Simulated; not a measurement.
**AlPNH (triplet): B3LYP, wB97M-V, B2PLYP, RPA-PBE over vertical spin and charge gaps and displaced geometries, cc-pVDZ**

How well do these functionals follow the top wave-function level for AlPNH (triplet) over vertical spin and charge gaps and displaced geometries?

The runs use an electronic-structure code, Gaussian basis; cc-pVDZ, all electrons in the functionals, frozen cores in the correlation of double hybrids and RPA.

Plan: B3LYP, wB97M-V, B2PLYP, RPA-PBE, at charge 0, triplet; charge 0, singlet; charge 0, quintet; charge 1, doublet; charge 1, quartet; displaced geometry v1; displaced geometry v2.

28 further runs of the same task are left out: 6 for a known fault of the program, 8 that didn't finish, 14 set aside as unsound or not needed. Runs told in other sessions of the task aren't counted.

## (1) What is computed

The geometry is a PBE0/def2-TZVP stationary point (not a proven minimum).

4 atoms, charge 0, spin multiplicity 3.

Atoms are counted from 1 here; the program's logs count them from 0.

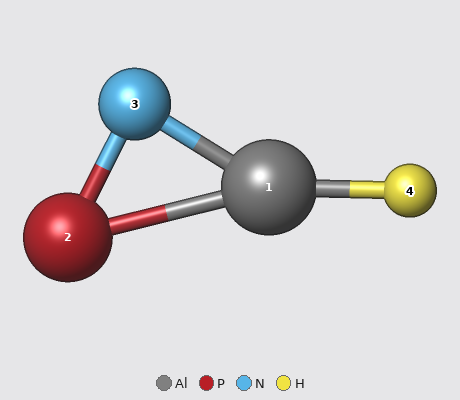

The geometry (aluminium grey, phosphorus red, nitrogen blue, hydrogen yellow); atoms are numbered from 1 in the order of the file.

Geometry (Å):

```
Al    0.00000    0.17869    1.20040
P     0.00000    0.28924   -1.09897
N     0.00000   -1.02128   -0.07845
H     0.00000    0.52048    2.72791
```

No dispersion term is added; wB97M-V holds VV10 nonlocal correlation. B3LYP takes the VWN-RPA correlation.

The geometry shown and the zero of energy belong to the point charge 0, triplet. The yardstick, UCCSDT(Q), and other wave-function levels (R restricted, U unrestricted, valence and pair active spaces) come from earlier runs.

## (2) B3LYP, charge 0, triplet

The input, in.yaml:

```yaml
crystal:
  periodic: [false, false, false]
  atoms:
    - {symbol: Al, position_ang: [0.000000, 0.178691, 1.200401]}
    - {symbol: P, position_ang: [0.000000, 0.289240, -1.098974]}
    - {symbol: N, position_ang: [0.000000, -1.021284, -0.078453]}
    - {symbol: H, position_ang: [0.000000, 0.520480, 2.727908]}
basis:
  gaussian: {orbitals: cc-pVDZ}
magnetization: {spin_polarized: true, initial_magnetization: 2}
hamiltonian: {xc: {name: B3LYP}}
```

Run with:

```
dft run in.yaml --threads 1 --pin off --events-out ev --progress --plain --max-ram 2393MiB
```

The log of the run (excerpt; [...] marks lines left out):

```text
Functional definition: B3LYP
  name "B3LYP"
  cite "Stephens, Devlin, Chabalowski & Frisch, J. Phys. Chem. 98, 11623 (1994) doi:10.1021/j100096a001"
  cite "Becke, Phys. Rev. A 38, 3098 (1988) doi:10.1103/PhysRevA.38.3098"
  cite "Lee, Yang & Parr, Phys. Rev. B 37, 785 (1988) doi:10.1103/PhysRevB.37.785"
  cite "Vosko, Wilk & Nusair, Can. J. Phys. 58, 1200 (1980) doi:10.1139/p80-159"
[...]
552 factors; integrals over basis functions are off by at most 9.7e-4 eV
[...]
mean field -17390.36242079 eV, -639.0840313532 hartree, gradient 1.4e-5 eV, S^2 2.015702; 0 other end points of the search recorded, 0 dependent functions left out
reference -17390.36264070 eV, -639.0840394346 hartree; 19, 17 occupied and 36, 38 virtual orbitals, 552 factors
Total energy: -17390.36264070 eV, -639.0840394346 hartree
```

Run time: 2.6 s. Hardware: 1 thread of Arm Neoverse V1, shared host.

From the report: ⟨S²⟩ of the determinant 2.016 (pure triplet: 2.00).

## (3) B3LYP, charge 0, singlet

Changes to in.yaml since step 2:

```diff
@@ -9,3 +9,3 @@
   gaussian: {orbitals: cc-pVDZ}
-magnetization: {spin_polarized: true, initial_magnetization: 2}
+magnetization: {spin_polarized: true, initial_magnetization: 0}
 hamiltonian: {xc: {name: B3LYP}}
```

Launched as before.

The log of the run (excerpt; [...] marks lines left out):

```text
Functional definition: B3LYP
  name "B3LYP"
  cite "Stephens, Devlin, Chabalowski & Frisch, J. Phys. Chem. 98, 11623 (1994) doi:10.1021/j100096a001"
  cite "Becke, Phys. Rev. A 38, 3098 (1988) doi:10.1103/PhysRevA.38.3098"
  cite "Lee, Yang & Parr, Phys. Rev. B 37, 785 (1988) doi:10.1103/PhysRevB.37.785"
  cite "Vosko, Wilk & Nusair, Can. J. Phys. 58, 1200 (1980) doi:10.1139/p80-159"
[...]
552 factors; integrals over basis functions are off by at most 9.7e-4 eV
[...]
mean field -17390.86071012 eV, -639.1023431482 hartree, gradient 8.2e-6 eV, S^2 0.011112; 7 other end points of the search recorded, 0 dependent functions left out
reference -17390.86093112 eV, -639.1023512699 hartree; 18, 18 occupied and 37, 37 virtual orbitals, 552 factors
Total energy: -17390.86093112 eV, -639.1023512699 hartree
```

Run time: 11 s. Hardware: 1 thread of Arm Neoverse V1, shared host.

From the report: ⟨S²⟩ of the determinant 0.011 (pure singlet: 0.00).

From charge 0, triplet: -48.1 kJ/mol.

## (4) B3LYP, charge 0, quintet

Changes to in.yaml since step 3:

```diff
@@ -9,3 +9,3 @@
   gaussian: {orbitals: cc-pVDZ}
-magnetization: {spin_polarized: true, initial_magnetization: 0}
+magnetization: {spin_polarized: true, initial_magnetization: 4}
 hamiltonian: {xc: {name: B3LYP}}
```

The command is unchanged.

The log of the run (excerpt; [...] marks lines left out):

```text
Functional definition: B3LYP
  name "B3LYP"
  cite "Stephens, Devlin, Chabalowski & Frisch, J. Phys. Chem. 98, 11623 (1994) doi:10.1021/j100096a001"
  cite "Becke, Phys. Rev. A 38, 3098 (1988) doi:10.1103/PhysRevA.38.3098"
  cite "Lee, Yang & Parr, Phys. Rev. B 37, 785 (1988) doi:10.1103/PhysRevB.37.785"
  cite "Vosko, Wilk & Nusair, Can. J. Phys. 58, 1200 (1980) doi:10.1139/p80-159"
[...]
552 factors; integrals over basis functions are off by at most 9.7e-4 eV
[...]
mean field -17385.55395574 eV, -638.9073235217 hartree, gradient 7.8e-6 eV, S^2 6.010984; 12 other end points of the search recorded, 0 dependent functions left out
reference -17385.55417368 eV, -638.9073315308 hartree; 20, 16 occupied and 35, 39 virtual orbitals, 552 factors
Total energy: -17385.55417368 eV, -638.9073315308 hartree
```

Run time: 22 s. Hardware: 1 thread of Arm Neoverse V1, shared host.

From the report: ⟨S²⟩ of the determinant 6.011 (pure quintet: 6.00).

From charge 0, triplet: +463.9 kJ/mol.

## (5) B3LYP, charge 1, doublet

Changes to in.yaml since step 4:

```diff
@@ -9,3 +9,4 @@
   gaussian: {orbitals: cc-pVDZ}
-magnetization: {spin_polarized: true, initial_magnetization: 4}
+total_charge: 1
+magnetization: {spin_polarized: true, initial_magnetization: 1}
 hamiltonian: {xc: {name: B3LYP}}
```

Same command.

The log of the run (excerpt; [...] marks lines left out):

```text
Functional definition: B3LYP
  name "B3LYP"
  cite "Stephens, Devlin, Chabalowski & Frisch, J. Phys. Chem. 98, 11623 (1994) doi:10.1021/j100096a001"
  cite "Becke, Phys. Rev. A 38, 3098 (1988) doi:10.1103/PhysRevA.38.3098"
  cite "Lee, Yang & Parr, Phys. Rev. B 37, 785 (1988) doi:10.1103/PhysRevB.37.785"
  cite "Vosko, Wilk & Nusair, Can. J. Phys. 58, 1200 (1980) doi:10.1139/p80-159"
[...]
552 factors; integrals over basis functions are off by at most 9.7e-4 eV
[...]
mean field -17383.52575834 eV, -638.8327886421 hartree, gradient 5.3e-5 eV, S^2 0.755769; 1 other end points of the search recorded, 0 dependent functions left out
reference -17383.52597669 eV, -638.8327966661 hartree; 18, 17 occupied and 37, 38 virtual orbitals, 552 factors
Total energy: -17383.52597669 eV, -638.8327966661 hartree
```

It took 2.7 s on 1 thread of Arm Neoverse V1, shared host.

From the report: ⟨S²⟩ of the determinant 0.756 (pure doublet: 0.75).

From charge 0, triplet: +659.6 kJ/mol.

## (6) B3LYP, charge 1, quartet

Changes to in.yaml since step 5:

```diff
@@ -10,3 +10,3 @@
 total_charge: 1
-magnetization: {spin_polarized: true, initial_magnetization: 1}
+magnetization: {spin_polarized: true, initial_magnetization: 3}
 hamiltonian: {xc: {name: B3LYP}}
```

The command is unchanged.

The log of the run (excerpt; [...] marks lines left out):

```text
Functional definition: B3LYP
  name "B3LYP"
  cite "Stephens, Devlin, Chabalowski & Frisch, J. Phys. Chem. 98, 11623 (1994) doi:10.1021/j100096a001"
  cite "Becke, Phys. Rev. A 38, 3098 (1988) doi:10.1103/PhysRevA.38.3098"
  cite "Lee, Yang & Parr, Phys. Rev. B 37, 785 (1988) doi:10.1103/PhysRevB.37.785"
  cite "Vosko, Wilk & Nusair, Can. J. Phys. 58, 1200 (1980) doi:10.1139/p80-159"
[...]
552 factors; integrals over basis functions are off by at most 9.7e-4 eV
[...]
mean field -17380.13183863 eV, -638.7080643932 hartree, gradient 1.0e-5 eV, S^2 3.765342; 3 other end points of the search recorded, 0 dependent functions left out
reference -17380.13205805 eV, -638.7080724566 hartree; 19, 16 occupied and 36, 39 virtual orbitals, 552 factors
Total energy: -17380.13205805 eV, -638.7080724566 hartree
```

Run time: 4.8 s. Hardware: 1 thread of Arm Neoverse V1, shared host.

From the report: ⟨S²⟩ of the determinant 3.765 (pure quartet: 3.75).

From charge 0, triplet: +987.1 kJ/mol.

## (7) B3LYP, displaced geometry v1

The input, in.yaml:

```yaml
crystal:
  periodic: [false, false, false]
  atoms:
    - {symbol: Al, position_ang: [-0.007925, 0.177528, 1.215787]}
    - {symbol: P, position_ang: [-0.008758, 0.271935, -1.094741]}
    - {symbol: N, position_ang: [0.039206, -0.979279, -0.116834]}
    - {symbol: H, position_ang: [-0.063571, 0.499671, 2.719330]}
basis:
  gaussian: {orbitals: cc-pVDZ}
magnetization: {spin_polarized: true, initial_magnetization: 2}
hamiltonian: {xc: {name: B3LYP}}
```

The command is unchanged.

The log of the run (excerpt; [...] marks lines left out):

```text
Functional definition: B3LYP
  name "B3LYP"
  cite "Stephens, Devlin, Chabalowski & Frisch, J. Phys. Chem. 98, 11623 (1994) doi:10.1021/j100096a001"
  cite "Becke, Phys. Rev. A 38, 3098 (1988) doi:10.1103/PhysRevA.38.3098"
  cite "Lee, Yang & Parr, Phys. Rev. B 37, 785 (1988) doi:10.1103/PhysRevB.37.785"
  cite "Vosko, Wilk & Nusair, Can. J. Phys. 58, 1200 (1980) doi:10.1139/p80-159"
[...]
552 factors; integrals over basis functions are off by at most 9.9e-4 eV
[...]
mean field -17390.18393177 eV, -639.0774720026 hartree, gradient 5.5e-5 eV, S^2 2.012756; 4 other end points of the search recorded, 0 dependent functions left out
reference -17390.18415119 eV, -639.0774800661 hartree; 19, 17 occupied and 36, 38 virtual orbitals, 552 factors
Total energy: -17390.18415119 eV, -639.0774800661 hartree
```

Wall time 3.2 s (1 thread of Arm Neoverse V1, shared host).

From the report: ⟨S²⟩ of the determinant 2.013 (pure triplet: 2.00).

From charge 0, triplet: +17.2 kJ/mol.

## (8) B3LYP, displaced geometry v2

The input, in.yaml:

```yaml
crystal:
  periodic: [false, false, false]
  atoms:
    - {symbol: Al, position_ang: [0.086996, 0.180849, 1.194526]}
    - {symbol: P, position_ang: [-0.077878, 0.299771, -1.093256]}
    - {symbol: N, position_ang: [-0.001258, -1.043176, -0.080915]}
    - {symbol: H, position_ang: [0.081851, 0.443318, 2.743660]}
basis:
  gaussian: {orbitals: cc-pVDZ}
magnetization: {spin_polarized: true, initial_magnetization: 2}
hamiltonian: {xc: {name: B3LYP}}
```

Same command.

The log of the run (excerpt; [...] marks lines left out):

```text
Functional definition: B3LYP
  name "B3LYP"
  cite "Stephens, Devlin, Chabalowski & Frisch, J. Phys. Chem. 98, 11623 (1994) doi:10.1021/j100096a001"
  cite "Becke, Phys. Rev. A 38, 3098 (1988) doi:10.1103/PhysRevA.38.3098"
  cite "Lee, Yang & Parr, Phys. Rev. B 37, 785 (1988) doi:10.1103/PhysRevB.37.785"
  cite "Vosko, Wilk & Nusair, Can. J. Phys. 58, 1200 (1980) doi:10.1139/p80-159"
[...]
552 factors; integrals over basis functions are off by at most 9.6e-4 eV
[...]
mean field -17390.38390957 eV, -639.0848210513 hartree, gradient 4.2e-5 eV, S^2 2.017213; 2 other end points of the search recorded, 0 dependent functions left out
reference -17390.38412969 eV, -639.0848291405 hartree; 19, 17 occupied and 36, 38 virtual orbitals, 552 factors
Total energy: -17390.38412969 eV, -639.0848291405 hartree
```

Wall time 2.9 s (1 thread of Arm Neoverse V1, shared host).

From the report: ⟨S²⟩ of the determinant 2.017 (pure triplet: 2.00).

From charge 0, triplet: -2.1 kJ/mol.

## (9) wB97M-V, charge 0, triplet

The input, in.yaml:

```yaml
crystal:
  periodic: [false, false, false]
  atoms:
    - {symbol: Al, position_ang: [0.000000, 0.178691, 1.200401]}
    - {symbol: P, position_ang: [0.000000, 0.289240, -1.098974]}
    - {symbol: N, position_ang: [0.000000, -1.021284, -0.078453]}
    - {symbol: H, position_ang: [0.000000, 0.520480, 2.727908]}
basis:
  gaussian: {orbitals: cc-pVDZ}
magnetization: {spin_polarized: true, initial_magnetization: 2}
hamiltonian: {xc: {name: wB97M-V}}
output: {forces: true, orbitals: {seedname: orbitals}}
```

The command is unchanged.

The log of the run:

```text
Functional definition: wB97M-V
  name "wB97M-V"
  cite "Mardirossian & Head-Gordon, J. Chem. Phys. 144, 214110 (2016) doi:10.1063/1.4952647"
  cite "Becke, J. Chem. Phys. 107, 8554 (1997) doi:10.1063/1.475007"
  cite "Vydrov & Van Voorhis, J. Chem. Phys. 133, 244103 (2010) doi:10.1063/1.3521275"
  # Of w^i u^j: cxij and so on, Table III.
  parameter omega = 0.3/bohr
  parameter cx = 0.15
  parameter cx01 = 1.007
  parameter cx10 = 0.259
  parameter css00 = 0.443
  parameter css04 = -1.437
  parameter css10 = -4.535
  parameter css20 = -3.390
  parameter css43 = 4.278
  parameter cos00 = 1.000
  parameter cos10 = 1.358
  parameter cos20 = 2.924
  parameter cos21 = -8.812
  parameter cos60 = -1.390
  parameter cos61 = 9.142
  parameter b = 6.0
  parameter c = 0.01
  gx(w, u) = 1 - cx + cx01*u + cx10*w
  gss(w, u) = css00 + css04*u^4 + css10*w + css20*w^2 + css43*w^4*u^3
  gos(w, u) = cos00 + cos10*w + (cos20 + cos21*u)*w^2 + (cos60 + cos61*u)*w^6
  exchange = spin_sum(e_x_unif_sr(omega)*gx(b97_w, b97_u_x)) + cx*exact_x_sr(omega) + exact_x_lr(omega)
  correlation = spin_sum(e_c_pw_mod_same_spin*gss(b97_w, b97_u_same))
      + integral(e_c_pw_mod_opposite_spin*gos(b97_w_opposite, b97_u_opposite)) + vv10(b, c)
552 factors; integrals over basis functions are off by at most 9.7e-4 eV
167 factors; integrals over basis functions are off by at most 1.6e-5 eV
mean field evaluation 1: about -17381.4281 eV, gradient 3.7e1 eV
mean field evaluation 2: about -17369.6245 eV, gradient 6.0e1 eV
mean field evaluation 4: about -17387.8910 eV, gradient 8.9e-1 eV
mean field evaluation 8: about -17387.9743 eV, gradient 1.1e-1 eV
mean field evaluation 16: about -17387.9753 eV, gradient 1.7e-3 eV
mean field -17387.97526103 eV, -638.9963048497 hartree, gradient 4.5e-5 eV, S^2 2.012489; 1 other end points of the search recorded, 0 dependent functions left out
the calculation of the forces begins
reference -17387.97530266 eV, -638.9963063798 hartree; 19, 17 occupied and 36, 38 virtual orbitals, 552 factors
Total energy: -17387.97530266 eV, -638.9963063798 hartree
Atom 0 at     0.000000     0.178691     1.200401 Å, force     0.000000     0.302697     0.804121 eV/Å
Atom 1 at     0.000000     0.289240    -1.098974 Å, force     0.000000     0.760225    -0.928353 eV/Å
Atom 2 at     0.000000    -1.021284    -0.078453 Å, force    -0.000000    -1.083274     0.176066 eV/Å
Atom 3 at     0.000000     0.520480     2.727908 Å, force    -0.000000     0.020352    -0.051833 eV/Å
Dipole moment:     0.000000     0.333276     0.568296 e Å
```

Wall time 15 s (1 thread of Arm Neoverse V1, shared host).

From the report: ⟨S²⟩ of the determinant 2.012 (pure triplet: 2.00).

## (10) wB97M-V, charge 0, singlet

Changes to in.yaml since step 9:

```diff
@@ -9,3 +9,3 @@
   gaussian: {orbitals: cc-pVDZ}
-magnetization: {spin_polarized: true, initial_magnetization: 2}
+magnetization: {spin_polarized: true, initial_magnetization: 0}
 hamiltonian: {xc: {name: wB97M-V}}
```

Launched as before.

The log of the run (excerpt; [...] marks lines left out):

```text
Functional definition: wB97M-V
  name "wB97M-V"
  cite "Mardirossian & Head-Gordon, J. Chem. Phys. 144, 214110 (2016) doi:10.1063/1.4952647"
  cite "Becke, J. Chem. Phys. 107, 8554 (1997) doi:10.1063/1.475007"
  cite "Vydrov & Van Voorhis, J. Chem. Phys. 133, 244103 (2010) doi:10.1063/1.3521275"
  # Of w^i u^j: cxij and so on, Table III.
[...]
  gx(w, u) = 1 - cx + cx01*u + cx10*w
[...]
Total energy: -17388.60819892 eV, -639.0195648884 hartree
Atom 0 at     0.000000     0.178691     1.200401 Å, force     0.000000     1.789287     0.183941 eV/Å
Atom 1 at     0.000000     0.289240    -1.098974 Å, force     0.000000     0.068493     1.315923 eV/Å
Atom 2 at     0.000000    -1.021284    -0.078453 Å, force     0.000000    -1.746252    -1.473969 eV/Å
Atom 3 at     0.000000     0.520480     2.727908 Å, force    -0.000000    -0.111528    -0.025895 eV/Å
Dipole moment:     0.000000     0.318326     0.358943 e Å
```

It took 18 s on 1 thread of Arm Neoverse V1, shared host.

From the report: ⟨S²⟩ of the determinant 0.000 (pure singlet: 0.00).

From charge 0, triplet: -61.1 kJ/mol.

## (11) wB97M-V, charge 0, quintet

Changes to in.yaml since step 10:

```diff
@@ -9,4 +9,4 @@
   gaussian: {orbitals: cc-pVDZ}
-magnetization: {spin_polarized: true, initial_magnetization: 0}
+magnetization: {spin_polarized: true, initial_magnetization: 4}
 hamiltonian: {xc: {name: wB97M-V}}
-output: {forces: true, orbitals: {seedname: orbitals}}
+output: {orbitals: {seedname: orbitals}}
```

Same command.

The log of the run (excerpt; [...] marks lines left out):

```text
Functional definition: wB97M-V
  name "wB97M-V"
  cite "Mardirossian & Head-Gordon, J. Chem. Phys. 144, 214110 (2016) doi:10.1063/1.4952647"
  cite "Becke, J. Chem. Phys. 107, 8554 (1997) doi:10.1063/1.475007"
  cite "Vydrov & Van Voorhis, J. Chem. Phys. 133, 244103 (2010) doi:10.1063/1.3521275"
  # Of w^i u^j: cxij and so on, Table III.
[...]
  gx(w, u) = 1 - cx + cx01*u + cx10*w
[...]
552 factors; integrals over basis functions are off by at most 9.7e-4 eV
167 factors; integrals over basis functions are off by at most 1.6e-5 eV
[...]
mean field -17383.02254242 eV, -638.8142957980 hartree, gradient 4.2e-6 eV, S^2 6.006219; 8 other end points of the search recorded, 0 dependent functions left out
reference -17383.02258325 eV, -638.8142972986 hartree; 20, 16 occupied and 35, 39 virtual orbitals, 552 factors
Total energy: -17383.02258325 eV, -638.8142972986 hartree
```

Run time: 46 s. Hardware: 1 thread of Arm Neoverse V1, shared host; peak memory 0.25 GiB.

From the report: ⟨S²⟩ of the determinant 6.006 (pure quintet: 6.00).

From charge 0, triplet: +477.9 kJ/mol.

## (12) wB97M-V, charge 1, doublet

Changes to in.yaml since step 11:

```diff
@@ -9,4 +9,5 @@
   gaussian: {orbitals: cc-pVDZ}
-magnetization: {spin_polarized: true, initial_magnetization: 4}
+total_charge: 1
+magnetization: {spin_polarized: true, initial_magnetization: 1}
 hamiltonian: {xc: {name: wB97M-V}}
-output: {orbitals: {seedname: orbitals}}
+output: {forces: true, orbitals: {seedname: orbitals}}
```

Launched as before.

The log of the run:

```text
Functional definition: wB97M-V
  name "wB97M-V"
  cite "Mardirossian & Head-Gordon, J. Chem. Phys. 144, 214110 (2016) doi:10.1063/1.4952647"
  cite "Becke, J. Chem. Phys. 107, 8554 (1997) doi:10.1063/1.475007"
  cite "Vydrov & Van Voorhis, J. Chem. Phys. 133, 244103 (2010) doi:10.1063/1.3521275"
  # Of w^i u^j: cxij and so on, Table III.
  parameter omega = 0.3/bohr
  parameter cx = 0.15
  parameter cx01 = 1.007
  parameter cx10 = 0.259
  parameter css00 = 0.443
  parameter css04 = -1.437
  parameter css10 = -4.535
  parameter css20 = -3.390
  parameter css43 = 4.278
  parameter cos00 = 1.000
  parameter cos10 = 1.358
  parameter cos20 = 2.924
  parameter cos21 = -8.812
  parameter cos60 = -1.390
  parameter cos61 = 9.142
  parameter b = 6.0
  parameter c = 0.01
  gx(w, u) = 1 - cx + cx01*u + cx10*w
  gss(w, u) = css00 + css04*u^4 + css10*w + css20*w^2 + css43*w^4*u^3
  gos(w, u) = cos00 + cos10*w + (cos20 + cos21*u)*w^2 + (cos60 + cos61*u)*w^6
  exchange = spin_sum(e_x_unif_sr(omega)*gx(b97_w, b97_u_x)) + cx*exact_x_sr(omega) + exact_x_lr(omega)
  correlation = spin_sum(e_c_pw_mod_same_spin*gss(b97_w, b97_u_same))
      + integral(e_c_pw_mod_opposite_spin*gos(b97_w_opposite, b97_u_opposite)) + vv10(b, c)
552 factors; integrals over basis functions are off by at most 9.7e-4 eV
167 factors; integrals over basis functions are off by at most 1.6e-5 eV
mean field evaluation 1: about -17364.3662 eV, gradient 6.1e1 eV
mean field evaluation 2: about -17307.4842 eV, gradient 1.0e2 eV
mean field evaluation 4: about -17381.1676 eV, gradient 2.6e0 eV
mean field evaluation 8: about -17381.2923 eV, gradient 5.7e-1 eV
mean field evaluation 16: about -17381.2996 eV, gradient 4.3e-3 eV
mean field -17381.29958851 eV, -638.7509784096 hartree, gradient 3.1e-5 eV, S^2 0.754590; 1 other end points of the search recorded, 0 dependent functions left out
the calculation of the forces begins
reference -17381.29963125 eV, -638.7509799805 hartree; 18, 17 occupied and 37, 38 virtual orbitals, 552 factors
Total energy: -17381.29963125 eV, -638.7509799805 hartree
Atom 0 at     0.000000     0.178691     1.200401 Å, force     0.000000     0.886716     2.949502 eV/Å
Atom 1 at     0.000000     0.289240    -1.098974 Å, force     0.000000    -2.304418     0.536175 eV/Å
Atom 2 at     0.000000    -1.021284    -0.078453 Å, force     0.000000     1.317433    -3.177633 eV/Å
Atom 3 at     0.000000     0.520480     2.727908 Å, force    -0.000000     0.100269    -0.308044 eV/Å
Dipole moment:     0.000000     0.492350     0.300671 e Å
```

It took 14 s on 1 thread of Arm Neoverse V1, shared host.

From the report: ⟨S²⟩ of the determinant 0.755 (pure doublet: 0.75).

From charge 0, triplet: +644.1 kJ/mol.

(Continued in part 2 of 3.)
